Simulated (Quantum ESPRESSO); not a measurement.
# Bands by layer and vacuum level of bilayer T-SnBr2, part 6 of 8

Wanted: the bands by layer, the work function or ionisation potential, and valence spectra of bilayer T-SnBr2.

Quantum ESPRESSO 7.5; DFT, PBEsol, plane waves, ultrasoft GBRV pseudopotentials, scalar-relativistic (the session's first sound run).

So far. Step 2 (The crystal that the slab is cut from): At this level the gap is 1.83 eV on the k-mesh of the self-consistent run, which can miss the band edges.

## 9. With spin–orbit coupling

Level of this step: DFT, PBEsol, plane waves, norm-conserving PseudoDojo pseudopotentials, with spin-orbit coupling (Quantum ESPRESSO).

The bands are solved at chosen points on the fixed potential.

bands.in

```
&control
  calculation = 'bands'
  prefix = 'pes'
  outdir = './tmp'
  pseudo_dir = './pp'
  verbosity = 'high'
/
&system
  ibrav = 0
  nat = 6
  ntyp = 2
  ecutwfc = 72.0
  ecutrho = 288.0
  occupations = 'smearing'
  nbnd = 80
  smearing = 'fd'
  degauss = 0.00147
  noncolin = .true.
  lspinorb = .true.
/
&electrons
  conv_thr = 3.6e-08
  mixing_beta = 0.3
  electron_maxstep = 120
  mixing_mode = 'local-TF'
  diago_full_acc = .true.
/
ATOMIC_SPECIES
Br 79.9040 Br.upf
Sn 118.7100 Sn.upf
CELL_PARAMETERS angstrom
 4.329809940 0.000000000 0.000000000
 -2.164904970 3.749723650 0.000000000
 0.000000000 0.000000000 24.905508420
ATOMIC_POSITIONS crystal
Br 0.333333330 0.666666670 0.685465140
Sn 0.000000000 0.000000000 0.620422390
Br 0.666666670 0.333333330 0.555579300
Br 0.333333330 0.666666670 0.444420700
Sn 0.000000000 0.000000000 0.379577610
Br 0.666666670 0.333333330 0.314534860
K_POINTS crystal
61
 0.33333333 0.33333333 0.00000000 1
 0.31666667 0.31666667 0.00000000 1
 0.30000000 0.30000000 0.00000000 1
 0.28333333 0.28333333 0.00000000 1
 0.26666667 0.26666667 0.00000000 1
 0.25000000 0.25000000 0.00000000 1
 ! [... 53 more points ...]
 0.34166667 0.31666667 0.00000000 1
 0.33333333 0.33333333 0.00000000 1
```

Launch:

```bash
OMP_NUM_THREADS=1 mpirun -n 4 pw.x -nk 4 -in bands.in > bands.out
```

Log:

```text
[banner, memory and clock lines left out]
Program PWSCF v.7.5 starts

          URL

     Atomic positions and unit cell read from directory:
     ./tmp/pes.save/

     Message from routine setup:
     using ibrav=0 with symmetry is DISCOURAGED, use correct ibrav instead

     G-vector sticks info

     bravais-lattice index     =            0
     lattice parameter (alat)  =       8.1822  a.u.
     unit-cell volume          =    2728.7271 (a.u.)^3
     number of atoms/cell      =            6
     number of atomic types    =            2
     number of electrons       =        56.00
     number of Kohn-Sham states=           80
     kinetic-energy cutoff     =      72.0000  Ry
     charge density cutoff     =     288.0000  Ry
     Exchange-correlation= PBESOL
                           (   1   4  10   8   0   0   0)
     Non magnetic calculation with spin-orbit

     celldm(1)=   8.182155  celldm(2)=   0.000000  celldm(3)=   0.000000
     celldm(4)=   0.000000  celldm(5)=   0.000000  celldm(6)=   0.000000

     crystal axes: (cart. coord. in units of alat)
               a(1) = (   1.000000   0.000000   0.000000 )
               a(2) = (  -0.500000   0.866025   0.000000 )
               a(3) = (   0.000000   0.000000   5.752102 )

     reciprocal axes: (cart. coord. in units 2 pi/alat)
               b(1) = (  1.000000  0.577351 -0.000000 )
               b(2) = (  0.000000  1.154701  0.000000 )
               b(3) = (  0.000000 -0.000000  0.173849 )

     PseudoPot. # 1 for Br read from file:
     ./pp/Br.upf
     Pseudo is Norm-conserving + core correction, Zval =  7.0
     Generated using ONCVPSP code by D. R. Hamann
     Using radial grid of 1110 points, 10 beta functions with:
                l(1) =   0
                l(2) =   0
                l(3) =   1
                l(4) =   1
                l(5) =   1
                l(6) =   1
                l(7) =   2
                l(8) =   2
                l(9) =   2
               l(10) =   2

     PseudoPot. # 2 for Sn read from file:
     ./pp/Sn.upf
     Pseudo is Norm-conserving + core correction, Zval = 14.0
     Generated using ONCVPSP code by D. R. Hamann
     Using radial grid of 1648 points, 10 beta functions with:
                l(1) =   0
                l(2) =   0
                l(3) =   1
                l(4) =   1
                l(5) =   1
                l(6) =   1
                l(7) =   2
                l(8) =   2
                l(9) =   2
               l(10) =   2

     atomic species   valence    mass     pseudopotential
     Br                7.00    79.90400     Br( 1.00)
     Sn               14.00   118.71000     Sn( 1.00)

     12 Sym. Ops., with inversion, found

                                    s                        frac. trans.

      isym =  1     identity

 cryst.   s( 1) = (     1          0          0      )
                  (     0          1          0      )
                  (     0          0          1      )

 cart.    s( 1) = (  1.0000000  0.0000000  0.0000000 )
                  (  0.0000000  1.0000000  0.0000000 )
                  (  0.0000000  0.0000000  1.0000000 )

      isym =  2     180 deg rotation - cart. axis [1,0,0]

 cryst.   s( 2) = (     1          0          0      )
                  (    -1         -1          0      )
                  (     0          0         -1      )

 cart.    s( 2) = (  1.0000000  0.0000000  0.0000000 )
                  (  0.0000000 -1.0000000  0.0000000 )
                  (  0.0000000  0.0000000 -1.0000000 )

      isym =  3     120 deg rotation - cryst. axis [0,0,1]

 cryst.   s( 3) = (     0          1          0      )
                  (    -1         -1          0      )
                  (     0          0          1      )

 cart.    s( 3) = ( -0.5000000 -0.8660258  0.0000000 )
                  (  0.8660250 -0.5000000  0.0000000 )
                  (  0.0000000  0.0000000  1.0000000 )

      isym =  4     120 deg rotation - cryst. axis [0,0,-1]

 cryst.   s( 4) = (    -1         -1          0      )
                  (     1          0          0      )
                  (     0          0          1      )

 cart.    s( 4) = ( -0.5000000  0.8660258  0.0000000 )
                  ( -0.8660250 -0.5000000  0.0000000 )
                  (  0.0000000  0.0000000  1.0000000 )

      isym =  5     180 deg rotation - cryst. axis [0,1,0]

 cryst.   s( 5) = (    -1         -1          0      )
[...]
cart.    s( 5) = ( -0.5000000 -0.8660258  0.0000000 )
[...]
isym =  6     180 deg rotation - cryst. axis [1,1,0]

 cryst.   s( 6) = (     0          1          0      )
[...]
cart.    s( 6) = ( -0.5000000  0.8660258  0.0000000 )
[...]
isym =  7     inversion

 cryst.   s( 7) = (    -1          0          0      )
[...]
cart.    s( 7) = ( -1.0000000  0.0000000  0.0000000 )
[...]
isym =  8     inv. 180 deg rotation - cart. axis [1,0,0]

 cryst.   s( 8) = (    -1          0          0      )
[...]
cart.    s( 8) = ( -1.0000000  0.0000000  0.0000000 )
[...]
isym =  9     inv. 120 deg rotation - cryst. axis [0,0,1]

 cryst.   s( 9) = (     0         -1          0      )
[...]
cart.    s( 9) = (  0.5000000  0.8660258  0.0000000 )
[...]
isym = 10     inv. 120 deg rotation - cryst. axis [0,0,-1]

 cryst.   s(10) = (     1          1          0      )
[...]
cart.    s(10) = (  0.5000000 -0.8660258  0.0000000 )
[...]
isym = 11     inv. 180 deg rotation - cryst. axis [0,1,0]

 cryst.   s(11) = (     1          1          0      )
                  (     0         -1          0      )
                  (     0          0          1      )

 cart.    s(11) = (  0.5000000  0.8660258  0.0000000 )
                  (  0.8660250 -0.5000000  0.0000000 )
                  (  0.0000000  0.0000000  1.0000000 )

      isym = 12     inv. 180 deg rotation - cryst. axis [1,1,0]

 cryst.   s(12) = (     0         -1          0      )
                  (    -1          0          0      )
                  (     0          0          1      )

 cart.    s(12) = (  0.5000000 -0.8660258  0.0000000 )
                  ( -0.8660250 -0.5000000  0.0000000 )
                  (  0.0000000  0.0000000  1.0000000 )

   Cartesian axes

     site n.     atom                  positions (alat units)
         1        Br     tau(   1) = (  -0.0000000   0.5773500   3.9428654  )
         2        Sn     tau(   2) = (   0.0000000   0.0000000   3.5687329  )
         3        Br     tau(   3) = (   0.5000000   0.2886750   3.1957488  )
[...]
4        Br     tau(   4) = (  0.3333333  0.6666667  0.4444207  )
         5        Sn     tau(   5) = (  0.0000000  0.0000000  0.3795776  )
         6        Br     tau(   6) = (  0.6666667  0.3333333  0.3145349  )

     number of k points=    61  Fermi-Dirac smearing, width (Ry)=  0.0015
                       cart. coord. in units 2pi/alat
        k(    1) = (   0.3333333   0.5773505   0.0000000), wk =   0.0163934
        k(    2) = (   0.3166667   0.5484830   0.0000000), wk =   0.0163934
        k(    3) = (   0.3000000   0.5196155   0.0000000), wk =   0.0163934
        k(    4) = (   0.2833333   0.4907480   0.0000000), wk =   0.0163934
        k(    5) = (   0.2666667   0.4618804   0.0000000), wk =   0.0163934
        k(    6) = (   0.2500000   0.4330129   0.0000000), wk =   0.0163934
        k(    7) = (   0.2333333   0.4041454   0.0000000), wk =   0.0163934
        k(    8) = (   0.2166667   0.3752779   0.0000000), wk =   0.0163934
        k(    9) = (   0.2000000   0.3464103   0.0000000), wk =   0.0163934
        k(   10) = (   0.1833333   0.3175428   0.0000000), wk =   0.0163934
        k(   11) = (   0.1666667   0.2886753   0.0000000), wk =   0.0163934
        k(   12) = (   0.1500000   0.2598077   0.0000000), wk =   0.0163934
        k(   13) = (   0.1333333   0.2309402   0.0000000), wk =   0.0163934
        k(   14) = (   0.1166667   0.2020727   0.0000000), wk =   0.0163934
        k(   15) = (   0.1000000   0.1732052   0.0000000), wk =   0.0163934
        k(   16) = (   0.0833333   0.1443376   0.0000000), wk =   0.0163934
[...]
cryst. coord.
[...]
k(   54) = (   0.3916667   0.2166667   0.0000000), wk =   0.0163934
        k(   55) = (   0.3833333   0.2333333   0.0000000), wk =   0.0163934
        k(   56) = (   0.3750000   0.2500000   0.0000000), wk =   0.0163934
        k(   57) = (   0.3666667   0.2666667   0.0000000), wk =   0.0163934
        k(   58) = (   0.3583333   0.2833333   0.0000000), wk =   0.0163934
        k(   59) = (   0.3500000   0.3000000   0.0000000), wk =   0.0163934
        k(   60) = (   0.3416667   0.3166667   0.0000000), wk =   0.0163934
        k(   61) = (   0.3333333   0.3333333   0.0000000), wk =   0.0163934

     Dense  grid:   225159 G-vectors     FFT dimensions: (  45,  45, 256)

     Dynamical RAM for                 wfc:      68.73 MB

     Dynamical RAM for     wfc (w. buffer):      68.73 MB

     Dynamical RAM for           str. fact:       6.87 MB

     Dynamical RAM for           local pot:       0.00 MB

     Dynamical RAM for          nlocal pot:      87.63 MB

     Dynamical RAM for                qrad:       7.14 MB

     Dynamical RAM for          rho,v,vnew:      88.69 MB

     Dynamical RAM for           G-vectors:      14.60 MB

     Dynamical RAM for          h,s,v(r/c):       1.17 MB

     Dynamical RAM for          <psi|beta>:       0.50 MB

     Dynamical RAM for                 psi:     137.46 MB

     Dynamical RAM for                hpsi:     137.46 MB

     Dynamical RAM for      wfcinit/wfcrot:     103.24 MB

     The potential is recalculated from file :
     ./tmp/pes.save/charge-density

     Starting wfcs are   68 randomized atomic wfcs +   12 random wfcs

     Band Structure Calculation
     Davidson diagonalization with overlap

     Computing kpt #:     1  of    16 on this pool

     Computing kpt #:     2  of    16 on this pool

     Computing kpt #:     3  of    16 on this pool

     Computing kpt #:     4  of    16 on this pool

     Computing kpt #:     5  of    16 on this pool

     Computing kpt #:     6  of    16 on this pool

     Computing kpt #:     7  of    16 on this pool

     Computing kpt #:     8  of    16 on this pool

     Computing kpt #:     9  of    16 on this pool

     Computing kpt #:    10  of    16 on this pool

     Computing kpt #:    11  of    16 on this pool

     Computing kpt #:    12  of    16 on this pool

     Computing kpt #:    13  of    16 on this pool

     Computing kpt #:    14  of    16 on this pool

     Computing kpt #:    15  of    16 on this pool

     Computing kpt #:    16  of    16 on this pool

     ethr =  6.43E-11,  avg # of iterations = 66.3

     End of band structure calculation

          k = 0.3333 0.5774 0.0000 ( 28239 PWs)   bands (ev):

   -22.5271 -22.5271 -22.5271 -22.5271 -22.5148 -22.5148 -22.5147 -22.5147
   -21.4875 -21.4875 -21.4874 -21.4874 -21.4872 -21.4872 -21.4871 -21.4871
   -21.4696 -21.4696 -21.4695 -21.4695 -15.2631 -15.2631 -15.2614 -15.2614
   -15.2093 -15.2093 -15.2076 -15.2076  -7.7703  -7.7703  -7.7174  -7.7174
    -4.9735  -4.9735  -4.8919  -4.8919  -4.6626  -4.6626  -4.5630  -4.5630
    -4.4704  -4.4704  -4.1960  -4.1960  -3.3125  -3.3125  -3.2353  -3.2353
    -2.8515  -2.8515  -2.7394  -2.7394  -1.5110  -1.5110  -1.1577  -1.1577
     2.3445   2.3445   2.6127   2.6127   2.7574   2.7574   3.0155   3.0155
     3.1246   3.1246   3.2856   3.2856   5.6174   5.6174   6.2944   6.2944
     6.3095   6.3095   6.4627   6.4627   6.6465   6.6465   6.6636   6.6636

          k = 0.3167 0.5485 0.0000 ( 28191 PWs)   bands (ev):

   -22.5271 -22.5271 -22.5271 -22.5271 -22.5148 -22.5148 -22.5147 -22.5147
   -21.4880 -21.4880 -21.4879 -21.4879 -21.4867 -21.4867 -21.4867 -21.4867
   -21.4696 -21.4696 -21.4695 -21.4695 -15.2751 -15.2751 -15.2574 -15.2574
   -15.2074 -15.2074 -15.2058 -15.2058  -7.7682  -7.7682  -7.7172  -7.7172
    -4.9743  -4.9743  -4.8908  -4.8908  -4.6665  -4.6665  -4.5647  -4.5647
    -4.4458  -4.4458  -4.1759  -4.1759  -3.3323  -3.3323  -3.2158  -3.2158
[...]
k = 0.3000 0.5196 0.0000 ( 28205 PWs)   bands (ev):

[...]
k = 0.2833 0.4907 0.0000 ( 28189 PWs)   bands (ev):

[...]
k = 0.2667 0.4619 0.0000 ( 28181 PWs)   bands (ev):

[...]
k = 0.2500 0.4330 0.0000 ( 28175 PWs)   bands (ev):

[...]
k = 0.2333 0.4041 0.0000 ( 28207 PWs)   bands (ev):

[...]
k = 0.2167 0.3753 0.0000 ( 28171 PWs)   bands (ev):

[...]
k = 0.2000 0.3464 0.0000 ( 28167 PWs)   bands (ev):

[...]
k = 0.1833 0.3175 0.0000 ( 28151 PWs)   bands (ev):

[...]
k = 0.1667 0.2887 0.0000 ( 28135 PWs)   bands (ev):

[...]
k = 0.1500 0.2598 0.0000 ( 28155 PWs)   bands (ev):

[...]
k = 0.1333 0.2309 0.0000 ( 28117 PWs)   bands (ev):

[...]
k = 0.1167 0.2021 0.0000 ( 28109 PWs)   bands (ev):

[...]
k = 0.1000 0.1732 0.0000 ( 28123 PWs)   bands (ev):

[...]
k = 0.0833 0.1443 0.0000 ( 28089 PWs)   bands (ev):

[...]
k = 0.4750 0.2742 0.0000 ( 28188 PWs)   bands (ev):

[...]
k = 0.5000 0.2887 0.0000 ( 28192 PWs)   bands (ev):

[...]
k = 0.4917 0.3031 0.0000 ( 28196 PWs)   bands (ev):

[...]
k = 0.4833 0.3175 0.0000 ( 28180 PWs)   bands (ev):

[...]
k = 0.4750 0.3320 0.0000 ( 28173 PWs)   bands (ev):

[...]
k = 0.4667 0.3464 0.0000 ( 28179 PWs)   bands (ev):

[...]
k = 0.4583 0.3608 0.0000 ( 28179 PWs)   bands (ev):

[...]
-5.2399  -5.2399  -4.9223  -4.9223  -4.3238  -4.3238  -4.2366  -4.2366
    -3.9131  -3.9131  -3.7415  -3.7415  -3.2625  -3.2625  -3.1532  -3.1532
    -2.9029  -2.9029  -2.7942  -2.7942  -1.6803  -1.6803  -1.6204  -1.6204
     1.6988   1.6988   1.8009   1.8009   2.8792   2.8792   2.9504   2.9504
     3.1893   3.1893   3.4677   3.4677   4.4973   4.4973   5.0846   5.0846
     6.6248   6.6248   6.6466   6.6466   6.9378   6.9378   7.1650   7.1650

          k = 0.4500 0.3753 0.0000 ( 28177 PWs)   bands (ev):

   -22.5273 -22.5273 -22.5273 -22.5273 -22.5146 -22.5146 -22.5145 -22.5145
   -21.4916 -21.4916 -21.4916 -21.4916 -21.4839 -21.4839 -21.4839 -21.4839
[... further rows ...]
```

Wall time 14 min (4 MPI ranks of AMD EPYC 9R14 (Zen 4), shared host); 55 min of CPU time.

Numbers from this step:

* gap on the path: 1.675 eV
* least direct gap on the path: 2.046 eV
* valence top on path: 0 eV

Electronic bands along the path, in eV, zero at the valence-band maximum; v1 is the highest filled band, c1 the lowest empty one:

| point | v4 | v3 | v2 | v1 | c1 | c2 | c3 | c4 |
| --- | --- | --- | --- | --- | --- | --- | --- | --- |
| K | -0.35 | -0.35 | 0.00 | 0.00 | 3.50 | 3.50 | 3.77 | 3.77 |
| Γ | -1.01 | -1.01 | -0.37 | -0.37 | 1.68 | 1.68 | 1.85 | 1.85 |
| M | -0.64 | -0.64 | -0.52 | -0.52 | 2.69 | 2.69 | 2.86 | 2.86 |
| K | -0.35 | -0.35 | 0.00 | 0.00 | 3.50 | 3.50 | 3.77 | 3.77 |

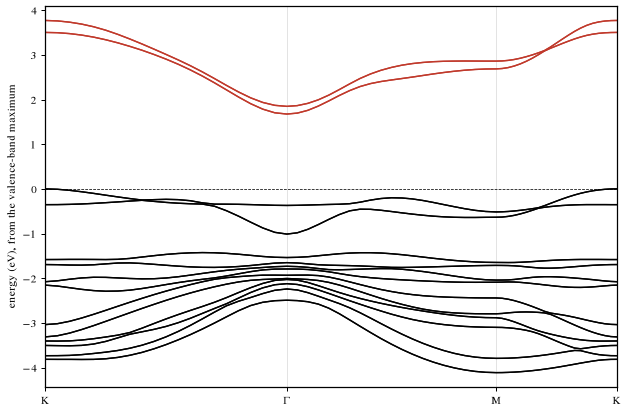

Electronic bands along the path; lines of filled and empty bands in two colours.

The path shows an indirect gap of 1.68 eV (valence top at K, conduction bottom at Γ). The least direct gap is 2.05 eV.

(Part 6 of 8 ends here.)

[Logs are printed without paths, hosts, clocks, repeated set-up lines and the standing remarks that a program may print on its own settings, such as how far it seeks lower states.]

[Hosts, paths, dates, database ids (printed as entryN), source tags and the programs' standing remarks are cut or masked in the printed files.]

[Maps of the electrostatic potential energy from the unnamed code leave out the sawtooth potential of an applied field or a dipole correction, so their vacuum need not be flat; work functions include it.]
